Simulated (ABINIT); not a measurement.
# Band structure of ZrSe₂

ZrSe₂ (space group P3̄m1, No. 164), a = 3.766 Å and c = 6.150 Å. The bands below were computed with PBE in ABINIT (a plane-wave cutoff of 1061 eV). Dots are the computed points. Zero is the top of the valence band.

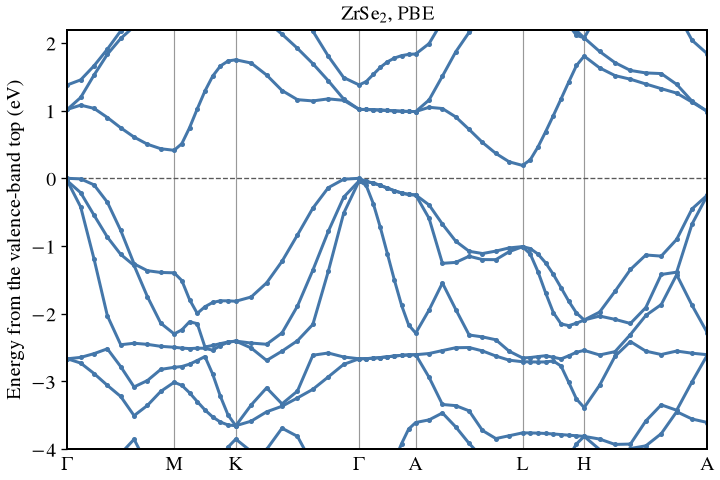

On the lines shown, the highest filled state is at Γ, the lowest empty one at L. The gap between them is 0.19 eV and indirect; the smallest vertical gap is 1.02 eV, at Γ. Gaps from PBE tend to fall short of measured ones, often by a third or more. The run leaves out spin–orbit coupling, which splits some of these bands by up to a few tenths of an eV.

| point | highest filled (eV) | lowest empty (eV) | difference (eV) |
| --- | --- | --- | --- |
| Γ | 0.00 | 1.02 | 1.02 |
| M | −1.40 | 0.41 | 1.81 |
| K | −1.82 | 1.75 | 3.57 |
| A | −0.25 | 0.99 | 1.23 |
| L | −1.01 | 0.19 | 1.20 |
| H | −2.09 | 1.80 | 3.90 |

Measured cost of this study's runs, whether or not they are used above (ABINIT, PBE, ZrSe2, 3 atoms, cutoff 39 Ha), all on 8 MPI ranks of Arm Neoverse V2, shared host:

| run | k-mesh | wall time |
| --- | --- | --- |
| SCF | 6×6×4 | 24 s |
| bands | – | 35 s |

Each time is that of one step. Some steps read the files of earlier runs, which need not all be listed here.
